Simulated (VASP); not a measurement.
# WS₂: infrared lines

Tungstenite (WS₂), trigonal, space group R3m (No. 160), with a = 3.144 Å and c = 19.065 Å. The modes were computed with PBEsol in VASP (12 × 12 × 12 k-points), at the computed lattice constants. Each line is drawn with a width of 12 cm⁻¹, chosen for the plot; the lines are those of transverse modes, and the longitudinal ones of polar modes lie higher.

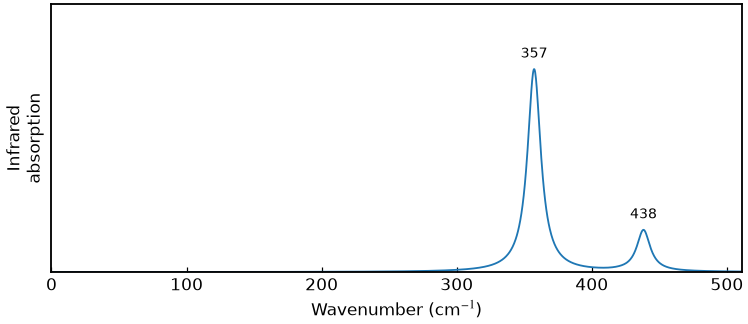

The primitive cell has three atoms, so there are 6 optical modes at the zone centre; they fall on four frequencies. The strongest infrared line is the one at 357.3 cm⁻¹.

Measured cost: 26 min on 4 MPI ranks of Intel Xeon 6975P-C (Granite Rapids), shared host (VASP, DFPT phonons and dielectric response, PBEsol, WS2, 3 atoms, k-mesh 12×12×12, cutoff 450 eV).
